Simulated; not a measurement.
## EuAsPt: parallel and opposed starts

Aim: find out whether EuAsPt carries moments, and which collinear order costs least.

Program: an electronic-structure code. Level of theory: LDA with U = 6 eV on Eu f; plane-wave spin-polarised DFT, collinear, default PAW files, self-consistent single point. Results are calculated unless marked as measured.

Experimental background.

For EuPtAs, tetragonal LaPtSi-type (Pb-flux-grown single crystal, field-polarised state, 2 K), “Complex magnetic phase diagram in noncentrosymmetric EuPtAs” (2021, arxiv:2111.03879) gives, by isothermal magnetisation: moment (saturated moment per Eu, field along c above 8.2 T) 7 μB [Field-polarised saturation moment along c, not the zero-field ordered moment of the …].

**1. Set-up**

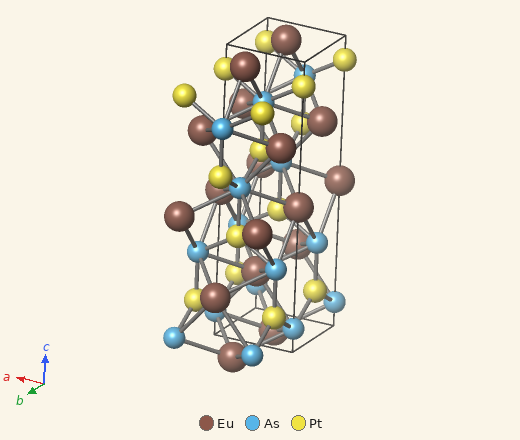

The cell as given, from a free direction (europium brown, arsenic blue, platinum yellow). 1×2×1 cells are drawn. This picture shows the conventional cell, with its axes. Some periodic images of atoms are drawn too.

**2. Start 1: ferro ++**

The density is converged from the given moments; the state reached depends on that start.

All moments start parallel, the simplest order.

Input file input.yaml:

```yaml
crystal:
  lattice:
    - [-2.1158131556, 2.1158131556, 7.4732050028]
    - [2.1158131556, -2.1158131556, 7.4732050028]
    - [2.1158131556, 2.1158131556, -7.4732050028]
  atoms:
    - { symbol: Eu, position: [0.74953758, 0.74953758, 0.0], spin: 7.0 }
    - { symbol: Eu, position: [0.49953758, 0.99953758, 0.5], spin: 7.0 }
    - { symbol: As, position: [0.33150603, 0.33150603, 0.0] }
    - { symbol: As, position: [0.08150603, 0.58150603, 0.5] }
    - { symbol: Pt, position: [0.91603045, 0.41603045, 0.5] }
    - { symbol: Pt, position: [0.16603045, 0.16603045, 0.0] }
magnetization:
  spin_polarized: true
kpoints:
  mp_grid: { grid: [12, 12, 12] }
hamiltonian:
  xc: lda
  hubbard: { sites: [{ species: Eu, l: f, u_eff: 6.0 }] }
scf:
  occupations: { method: fermi_dirac, width: 0.1 }
  lower_state_search: "off"
checkpoint:
  write: ground.run
  compress: false
  write_wavefunctions: false
  write_every: 100000
```

Command:

```console
> dft run input.yaml --threads 4 --pin off --max-ram 8192MiB --backend cpu --events-out ev --progress --plain --runs-dir out
```

Numbers of over 12 decimals in the logs are rounded to 6 here.

Output:

```text
basis.fft_grid_basis auto: the FFT boxes are laid along the combinations [[1, 0, 1], [0, 1, 1], [0, 0, 1]] of the cell's own vectors, 4.232, 4.232 and 8.050 Å long. The dense box has 30×30×54 points. Along the cell's own vectors, as sized, it would have 54×54×54, 3.24 times as many. Of the 8 symmetry operations that the crystal satisfies within crystal.symmetry.tolerance (time reversal apart; of a slab, those that ke [...]
Eu: projections on atomic orbitals take those of the free atom [Kr 4d10] 4f7 5s2 5p6 5d0 6s2, of charge +0.00 (hamiltonian.pseudopotentials.projection_atoms); the dataset's partial waves leave at most 1.0e-3 of an orbital's norm unspanned inside its sphere
As: projections on atomic orbitals take those of the free atom [Ar] 3d10 4s2 4p3, of charge +0.00 (hamiltonian.pseudopotentials.projection_atoms); the dataset's partial waves leave at most 1.7e-6 of an orbital's norm unspanned inside its sphere
Pt: projections on atomic orbitals take those of the free atom [Kr 4d10 4f14] 5s2 5p6 5d9 6s1, of charge +0.00 (hamiltonian.pseudopotentials.projection_atoms); the dataset's partial waves leave at most 9.1e-5 of an orbital's norm unspanned inside its sphere
Engine: dft, aarch64-unknown-linux-gnu
Pseudopotentials: kind: paw
Pseudopotential: Eu, paw, valence charge 17, recommended cutoff 420 eV (normal), Eu.paw
Pseudopotential: As, paw, valence charge 15, recommended cutoff 420 eV (normal), As.paw
Pseudopotential: Pt, paw, valence charge 18, recommended cutoff 420 eV (normal), Pt.paw
Functional definition: SPW92
  exchange = slater_x
  correlation = pw_c
Crystal: 6 atoms, lattice volume = 133.820 Å³
Basis set: ecut = 420 eV, 2585 PW (Γ), FFT grids on a1+a3, a2+a3, a3
Bands: 69, of which v1, the nominal top of the filled ones, is band 50 counted from 1 (49 counted from 0)
Symmetry: 8 space group operations
Space group: I41md (ITA 109), of the structure as read, at distance tolerance 5.1e-5 Å
Magnetic group: BNS 109.239 (UNI 899), of the structure as read, at distance tolerance 5.1e-5 Å
k-points: 163 of 1728 (time reversal used)
Non-local potential: Eu, projectors of the file, l = 0: 3, l = 1: 2, l = 2: 2, l = 3: 3
Non-local potential: As, projectors of the file, l = 0: 2, l = 1: 2, l = 2: 3, l = 3: 1
Non-local potential: Pt, projectors of the file, l = 0: 3, l = 1: 2, l = 2: 2, l = 3: 1
PAW form: soft (Blöchl's): semilocal exchange-correlation on the pseudo side does not see the compensation charge
PAW frozen core: Eu, regenerated for the run's functional, and the local potential with it (the file was generated under x = pbe(κ = 0.804, μ = 0.219515), c = pbe(β = 0.066725))
PAW frozen core: As, regenerated for the run's functional, and the local potential with it (the file was generated under x = pbe(κ = 0.804, μ = 0.219515), c = pbe(β = 0.066725))
PAW frozen core: Pt, regenerated for the run's functional, and the local potential with it (the file was generated under x = pbe(κ = 0.804, μ = 0.219515), c = pbe(β = 0.066725))
PAW one-centre angular grid: Eu, 590 points (default); XC on 64 Gauss nodes
PAW one-centre angular grid: As, 590 points (default); XC on 64 Gauss nodes
PAW one-centre angular grid: Pt, 590 points (default); XC on 64 Gauss nodes
Initial density: superposition of atomic densities (chi_scale 0.1, normalization cell)
Starting moments: Σ|m| = 14 μB on 2 of 6 sites
Initial wavefunctions: pseudopotential atomic-orbital guess
Functional: x = slater, c = lda
SCF iter   1: F=—  HF=-51172.939417 eV  |F-HF|=—  |Δ(HF+E_count)|=         —  Δρ=2.55e-1 (↑2.55e-1 ↓1.91e-1)  dr2=1.51e1  dr2_m=5.93e1  M=14.710 μB ∫|m|=15.006 μB  β_m=1.00  ethr=3.10e-3  ⟨swp⟩=5.9  Hψ=75076  notcnv=0  defer=47
preconditioner: auto → Kerker (q_TF=auto, 2.599 Å⁻¹)  [metal: Δε(μ)=0.002 eV  Ē_g=10.878 eV  σ=0.100 eV  W_gap=0.01  n_scr=42 (ndim 8)  ℏωp=24.9 eV  f_vac=0.000  D(μ)=3.48/eV (n_scr^D=24)]
spin=Collinear: Kerker preconditioning applied to the charge; magnetization (m = ρ↑ − ρ↓) channel mixes plain (no charge-response kernel on spin).
SCF iter   2: F=—  HF=-51157.683845 eV  |F-HF|=—  |Δ(HF+E_count)|=    1.53e1  Δρ=4.69e-2 (↑4.69e-2 ↓2.14e-2)  dr2=2.62e0  dr2_m=1.08e0  M=14.202 μB ∫|m|=14.533 μB  β_m=1.00  ethr=3.10e-3  ⟨swp⟩=3.2  Hψ=53481  notcnv=0  defer=2076
SCF iter   3: F=—  HF=-51164.001697 eV  |F-HF|=—  |Δ(HF+E_count)|=    6.32e0  Δρ=1.26e-2 (↑1.26e-2 ↓6.69e-3)  dr2=3.87e-1  dr2_m=2.62e-2  M=14.058 μB ∫|m|=14.342 μB  β_m=1.00  ethr=2.62e-3  ⟨swp⟩=3.8  Hψ=51938  notcnv=0  defer=2215
SCF iter   4: F=—  HF=-51168.790682 eV  |F-HF|=—  |Δ(HF+E_count)|=    4.79e0  Δρ=5.73e-3 (↑5.73e-3 ↓4.63e-3)  dr2=1.30e-1  dr2_m=1.30e-2  M=13.995 μB ∫|m|=14.262 μB  β_m=0.30  ethr=3.87e-4  ⟨swp⟩=3.5  Hψ=44501  notcnv=0  defer=2243
SCF iter   5: F=—  HF=-51172.320140 eV  |F-HF|=—  |Δ(HF+E_count)|=    3.53e0  Δρ=4.13e-3 (↑3.28e-3 ↓4.13e-3)  dr2=1.52e-2  dr2_m=1.39e-2  M=13.996 μB ∫|m|=14.257 μB  β_m=0.30  ethr=1.30e-4  ⟨swp⟩=2.4  Hψ=41720  notcnv=0  defer=2279
Mixer restart at iter 5: flushing history
spin-set hold released at iteration 5 (site moments contracting): the magnetisation degrees of freedom join the quasi-Newton model from the next iteration; the mixer history was flushed
SCF iter   6: F=—  HF=-51173.447119 eV  |F-HF|=—  |Δ(HF+E_count)|=    1.13e0  Δρ=4.02e-3 (↑3.95e-3 ↓4.02e-3)  dr2=8.12e-3  dr2_m=1.77e-2  M=13.986 μB ∫|m|=14.244 μB  β_m=0.62  ethr=1.52e-5  ⟨swp⟩=2.5  Hψ=44581  notcnv=0  defer=2276
SCF iter   7: F=—  HF=-51174.438416 eV  |F-HF|=—  |Δ(HF+E_count)|=   9.91e-1  Δρ=1.32e-3 (↑1.13e-3 ↓1.32e-3)  dr2=1.41e-3  dr2_m=1.67e-3  M=13.980 μB ∫|m|=14.230 μB  β_m=0.68  ethr=8.12e-6  ⟨swp⟩=3.1  Hψ=46250  notcnv=0  defer=2274
SCF iter   8: F=—  HF=-51174.441860 eV  |F-HF|=—  |Δ(HF+E_count)|=   3.44e-3  Δρ=1.61e-3 (↑1.61e-3 ↓3.76e-4)  dr2=2.20e-3  dr2_m=1.08e-3  M=13.970 μB ∫|m|=14.223 μB  β_m=0.67  ethr=1.41e-6  ⟨swp⟩=2.1  Hψ=36793  notcnv=0  defer=2258
SCF iter   9: F=—  HF=-51174.441304 eV  |F-HF|=—  |Δ(HF+E_count)|=   5.55e-4  Δρ=1.92e-4 (↑1.92e-4 ↓1.81e-4)  dr2=1.77e-4  dr2_m=2.23e-5  M=13.977 μB ∫|m|=14.228 μB  β_m=0.76  ethr=1.41e-6  ⟨swp⟩=2.0  Hψ=34949  notcnv=0  defer=2255
SCF iter  10: F=—  HF=-51174.441281 eV  |F-HF|=—  |Δ(HF+E_count)|=   2.36e-5  Δρ=7.59e-5 (↑7.15e-5 ↓7.59e-5)  dr2=5.93e-5  dr2_m=4.17e-7  M=13.978 μB ∫|m|=14.229 μB  β_m=0.88  ethr=1.77e-7  ⟨swp⟩=2.3  Hψ=32454  notcnv=0  defer=2255
SCF iter  11: F=—  HF=-51174.441263 eV  |F-HF|=—  |Δ(HF+E_count)|=   1.74e-5  Δρ=2.71e-5 (↑2.71e-5 ↓2.60e-5)  dr2=6.57e-6  dr2_m=1.08e-7  M=13.978 μB ∫|m|=14.229 μB  β_m=0.73  ethr=5.93e-8  ⟨swp⟩=2.0  Hψ=34939  notcnv=0  defer=2255
SCF iter  12: F=—  HF=-51174.441257 eV  |F-HF|=—  |Δ(HF+E_count)|=   6.94e-6  Δρ=1.64e-5 (↑1.64e-5 ↓9.08e-6)  dr2=4.51e-7  dr2_m=1.11e-7  M=13.978 μB ∫|m|=14.229 μB  β_m=0.83  ethr=6.57e-9  ⟨swp⟩=2.1  Hψ=34589  notcnv=0  defer=2255
SCF iter  13: F=—  HF=-51174.441257 eV  |F-HF|=—  |Δ(HF+E_count)|=   3.86e-7  Δρ=4.58e-6 (↑4.58e-6 ↓4.55e-6)  dr2=1.14e-7  dr2_m=3.75e-9  M=13.978 μB ∫|m|=14.229 μB  β_m=0.91  ethr=1.00e-10  ⟨swp⟩=12.9  Hψ=103280  notcnv=0
SCF iter  14: F=-51174.441257 eV  HF=-51174.441257 eV  |F-HF|=2.19e-8  |Δ(HF+E_count)|=   1.18e-9  Δρ=1.99e-6 (↑1.91e-6 ↓1.99e-6)  dr2=3.15e-8  dr2_m=8.81e-11  M=13.978 μB ∫|m|=14.229 μB  ethr=1.00e-10  ⟨swp⟩=3.0  Hψ=48482  notcnv=0
SCF 1 converged in 14 iterations: F = -51174.441257 eV  dr2 = 3.15e-8
  greatest PAW one-centre occupation: 1.000 electrons in one spin orbital (limit 2), on the Eu atom at site 1 (counted from 0), in its partial waves of l = 0
SCF converged after 14 iterations
Magnetization: 13.9778 μB (56.9889 up, 43.0111 down)
Absolute magnetization: 14.2264 μB (∫|ρ↑−ρ↓|, with the PAW one-centre terms)
Spin contamination: 0.1435 ħ² per cell (⟨S²⟩ above its minimum at these occupations)
Per-site moments (μB) at R_I (Å): [(6.886556, 1.333740), (6.886556, 1.333740), (-0.024255, 1.016516), (-0.024255, 1.016516), (-0.031014, 1.016516), (-0.031014, 1.016516)]
Free energy (F): -51174.441257 eV
Harris-Foulkes:  -51174.441257 eV  (|F-HF|=2.19e-8)
Internal energy: -51174.357814 eV  (E = F + TS)
E sigma→0 (E₀):  -51174.399535 eV
Entropy (-TS):   -0.083443 eV (-13.907 meV/atom)
Fermi energy:    13.829728 eV
--- Per-component energies (eV) ---
  E_band       = -877.275126
  E_kinetic    = 2193.958372
  E_local      = -11031.907810  (includes V_loc(G=0)·N_el)
  E_nonlocal   = 55.864781
  E_hartree    = 4862.168460
  E_xc         = -1031.674468
  E_vxc        = -1171.865397  (∫ρ·V_xc dr)
  E_hubbard    = 0.378731  (on-site DFT+U / exact-exchange correction)
  E_vhub       = -41.039445  (the Hubbard potential's part of the band-sum identity)
  E_paw        = -34250.686428  (= ΣΔE_a)
  E_vpaw       = -606.637795  (= ΣTr[D̂ρ^β])
  E_aug_tail   = 0.000342  (compensation charges beyond the density's cutoff)
  E_ewald      = -11979.807769
  E_core_change = 7.347976  (= ΣΔE_core)
  E_smearing   = -0.083443  (= −TS)
  E_closure    = -0.000000  (closes the sum)
  Σ components = -51174.441257   (vs F -51174.441257, Δ=0.00e0)
Occupation matrices written to <dir>
```

The job ended after 1.9 min (4 threads of Arm Neoverse V2, shared host; peak memory 2.4 GiB; 7.3 min of CPU time).

Site moment by atom:

```csv
atom,site moment (μB)
Eu1,6.89
Eu2,6.89
As3,-0.02
As4,-0.02
Pt5,-0.03
Pt6,-0.03
```

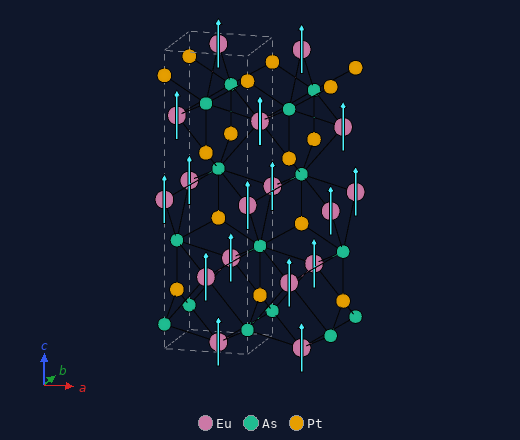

Site moment as arrows, the longest 6.89 μB. Up and down stand for the sign. Arrows give size and sign along the axis of quantisation, drawn up and down the page. 2×1×1 conventional cells are drawn. Some periodic images of atoms are drawn too.

The run ends ferromagnetic, with moments up to 6.89 μB.

**3. Start 2: antiferro q=(0,1/2,0) +−+−**

Wavevectors q are in fractions of the reciprocal vectors of the first cell as typed.

Now an order with opposed moments, at the same cutoff and smearing.

This order needs a doubled cell of 12 atoms.

input.yaml, the sections that differ from step 2:

```yaml
crystal:
  lattice:
    - [-2.1158131556, 2.1158131556, 7.4732050028]
    - [4.2316263112, -4.2316263112, 14.9464100056]
    - [2.1158131556, 2.1158131556, -7.4732050028]
  atoms:
    - { symbol: Eu, position: [0.74953758, 0.37476879, 0.0], spin: 7.0 }
    - { symbol: Eu, position: [0.74953758, 0.87476879, 0.0], spin: -7.0 }
    - { symbol: Eu, position: [0.49953758, 0.49976879, 0.5], spin: 7.0 }
    - { symbol: Eu, position: [0.49953758, 0.99976879, 0.5], spin: -7.0 }
    - { symbol: As, position: [0.33150603, 0.165753015, 0.0] }
    - { symbol: As, position: [0.33150603, 0.665753015, 0.0] }
    - { symbol: As, position: [0.08150603, 0.290753015, 0.5] }
    - { symbol: As, position: [0.08150603, 0.790753015, 0.5] }
    - { symbol: Pt, position: [0.91603045, 0.208015225, 0.5] }
    - { symbol: Pt, position: [0.91603045, 0.708015225, 0.5] }
    - { symbol: Pt, position: [0.16603045, 0.083015225, 0.0] }
    - { symbol: Pt, position: [0.16603045, 0.583015225, 0.0] }
kpoints:
  mp_grid: { grid: [12, 6, 12] }
# magnetization, hamiltonian, scf, checkpoint: as in step 2
```

Output:

```text
Error: checkpoint.write: ground.run already holds an earlier run's record — point checkpoint.write elsewhere, resume that run or, if it is complete, take its recorded result, or move the directory away; unasked, a fresh run replaces only a completed run, and never one that it reads
`dft run` on that run's directory resumes the run, reports it if it is complete, or says why it cannot. `--resume` on an input does so where the record shows the same inputs, and else moves that run aside where it may
```

It took 0.58 s on 4 threads; peak memory 0.26 GiB.

The program refused the input before any cycle.

The program's message: “Error: checkpoint.write: ground.run already holds an earlier run's record — point checkpoint.write elsewhere, resume that run or, if it is complete, take its recorded result, or move the directory awa …”

The program's reason: checkpoint.write: ground.run already holds an earlier run's record — point checkpoint.write elsewhere, resume that run or, if it is complete, take its recorded result, or move the directory away.

**4. Run 3 (antiferro q=(0,0,1/2) +−+−)**

The cell is doubled to 12 atoms to hold this order.

input.yaml, the sections that differ from step 3:

```yaml
crystal:
  lattice:
    - [-2.1158131556, 2.1158131556, 7.4732050028]
    - [2.1158131556, -2.1158131556, 7.4732050028]
    - [4.2316263112, 4.2316263112, -14.9464100056]
  atoms:
    - { symbol: Eu, position: [0.74953758, 0.74953758, 0.0], spin: 7.0 }
    - { symbol: Eu, position: [0.74953758, 0.74953758, 0.5], spin: -7.0 }
    - { symbol: Eu, position: [0.49953758, 0.99953758, 0.25], spin: 7.0 }
    - { symbol: Eu, position: [0.49953758, 0.99953758, 0.75], spin: -7.0 }
    - { symbol: As, position: [0.33150603, 0.33150603, 0.0] }
    - { symbol: As, position: [0.33150603, 0.33150603, 0.5] }
    - { symbol: As, position: [0.08150603, 0.58150603, 0.25] }
    - { symbol: As, position: [0.08150603, 0.58150603, 0.75] }
    - { symbol: Pt, position: [0.91603045, 0.41603045, 0.25] }
    - { symbol: Pt, position: [0.91603045, 0.41603045, 0.75] }
    - { symbol: Pt, position: [0.16603045, 0.16603045, 0.0] }
    - { symbol: Pt, position: [0.16603045, 0.16603045, 0.5] }
kpoints:
  mp_grid: { grid: [12, 12, 6] }
# magnetization, hamiltonian, scf, checkpoint: as in step 3
```

Output:

```text
Eu: projections on atomic orbitals take those of the free atom [Kr 4d10] 4f7 5s2 5p6 5d0 6s2, of charge +0.00 (hamiltonian.pseudopotentials.projection_atoms); the dataset's partial waves leave at most 1.0e-3 of an orbital's norm unspanned inside its sphere
As: projections on atomic orbitals take those of the free atom [Ar] 3d10 4s2 4p3, of charge +0.00 (hamiltonian.pseudopotentials.projection_atoms); the dataset's partial waves leave at most 1.7e-6 of an orbital's norm unspanned inside its sphere
[...]
with nothing else changed it takes a maximum of at least 9.05 GiB, with nothing to spare, and 9.95 GiB leaves up to a tenth: --max-ram 9.95GiB where that set the maximum, else more of the term that did, and with no share typed, where 9.95 GiB is over 0.88 of the host's memory or its container's limit, a share of 0.88 or more that holds the maximum too (--max-ram-frac F), where one does; The budget is ten elevenths of [...]
```

The job ended after 9.9 s (4 threads; peak memory 3.4 GiB).

The program refused the input before any cycle.

The program's message: “Error: memory limit exceeded: the `cold-start seed` phase needs 9.05 GiB against the run's memory maximum of 8.00 GiB; largest carriers: wavefunctions 5.55 GiB, hubbard atomic tables 2.92 GiB, unmodel …”

The program's reason: memory limit exceeded: the `cold-start seed` phase needs 9.05 GiB against the run's memory maximum of 8.00 GiB.

**5. Start 4: antiferro +−**

The density is converged from the given moments; the state reached depends on that start.

input.yaml, the sections that differ from step 4:

```yaml
crystal:
  lattice:
    - [-2.1158131556, 2.1158131556, 7.4732050028]
    - [2.1158131556, -2.1158131556, 7.4732050028]
    - [2.1158131556, 2.1158131556, -7.4732050028]
  atoms:
    - { symbol: Eu, position: [0.74953758, 0.74953758, 0.0], spin: 7.0 }
    - { symbol: Eu, position: [0.49953758, 0.99953758, 0.5], spin: -7.0 }
    - { symbol: As, position: [0.33150603, 0.33150603, 0.0] }
    - { symbol: As, position: [0.08150603, 0.58150603, 0.5] }
    - { symbol: Pt, position: [0.91603045, 0.41603045, 0.5] }
    - { symbol: Pt, position: [0.16603045, 0.16603045, 0.0] }
kpoints:
  mp_grid: { grid: [12, 12, 12] }
# magnetization, hamiltonian, scf, checkpoint: as in step 4
```

Output:

```text
[...]
Crystal: 6 atoms, lattice volume = 133.820 Å³
Basis set: ecut = 420 eV, 2585 PW (Γ), FFT grids on a1+a3, a2+a3, a3
Bands: 69, of which v1, the nominal top of the filled ones, is band 50 counted from 1 (49 counted from 0)
Symmetry: 4 space group operations
[...]
k-points: 280 of 1728 (time reversal used)
[...]
Per-site moments (μB) at R_I (Å): [(6.889483, 1.333740), (-6.889459, 1.333740), (-0.00611675, 1.016516), (0.00611776, 1.016516), (0.00806352, 1.016516), (-0.00806288, 1.016516)]
Free energy (F): -51174.440957 eV
[...]
Internal energy: -51174.357726 eV  (E = F + TS)
E sigma→0 (E₀):  -51174.399342 eV
Entropy (-TS):   -0.083231 eV (-13.872 meV/atom)
Fermi energy:    13.832128 eV
[...]
Occupation matrices written to <dir>
[key lines of the parts left out:]
SCF converged after 14 iterations
Magnetization: 0.0000 μB (50.0000 up, 50.0000 down)
```

Elapsed: 3 min, on 4 threads; peak memory 4 GiB; 12 min of CPU time.

The run ends antiferromagnetic, with moments up to 6.89 μB.

**6. The states side by side**

Lowest of the starts tried; no proof of the ground state. Ranking, by row:

```csv
typed order,final state,order kept,energy over the lowest (meV an atom),energy (meV a magnetic atom),largest moment (μB),net moment (μB a cell),atoms
ferro ++,ferromagnetic,yes,0,0,6.887,13.98,6
antiferro +-,antiferromagnetic,yes,0.05,0.15,6.889,0,6
```

**7. Summary of results**

| Property | Result |
| --- | --- |
| lowest state found | ferromagnetic (typed ferro ++) |
| largest site moment in that state | 6.89 μB |
| net moment a cell in that state | 14.0 μB |
| next state | antiferromagnetic, 0.150 meV a magnetic atom higher |

In words: Of the runs that finished, the ferromagnetic state from the start «ferro ++» lies lowest, with moments up to 6.89 μB, 0.15 meV a magnetic atom below the next, an antiferromagnetic state. The two lowest states lie so close that the mesh, the functional or spin–orbit coupling could swap them. The moments on Eu change by no more than 1 % between the orders, so they keep their size. Not in the ranking, since the run did not finish: «antiferro q=(0,1/2,0) +−+−» and «antiferro q=(0,0,1/2) +−+−». These are free energies at a smearing of 0.1 eV; extrapolated to zero width the step to the next state is 0.0967 meV a magnetic atom.

What this leaves open: Only free energies at a smearing of 0.1 eV are compared; with states at the Fermi level the differences shift at zero width. Only 2 distinct collinear end states were compared; further patterns, canted and longer-period orders are not in the ranking. Computed site moments are spin alone, and a bulk measurement is set against the net moment of the parallel state; measured ones hold the orbital part as well. The cell is a computed entry of a database, at its computed volume; whether it is the phase that this substance takes at low temperature was not checked, so the results belong to this structure alone. The program's own search for lower states was off in the run that this rests on. The 4f shell is half filled, so it carries no orbital moment to first order.

Computed beside measured:

```
                                     quantity  measured  LDA with U = 6 eV on Eu f
moment (net of the parallel state, a Eu) (μB)         7              6.99 (-0.2 %)
```

Measured values from arxiv:2111.03879 (2021).

How well it matches: The moment is off by -0.2 %. No cell relaxation is part of this session.

[Logs and program files are shortened in this print: banners, set-up blocks, solver, clock and traceback lines can be left out without a mark of their own.]

[Logs are printed without paths, hosts, clocks, repeated set-up lines and the standing remarks that a program may print on its own settings, such as how far it seeks lower states.]

[Hosts, paths, dates, database ids (printed as entryN), source tags and the programs' standing remarks are cut or masked in the printed files.]

[Where a cell is said to come from a database of computed structures, the database is the Materials Project.]
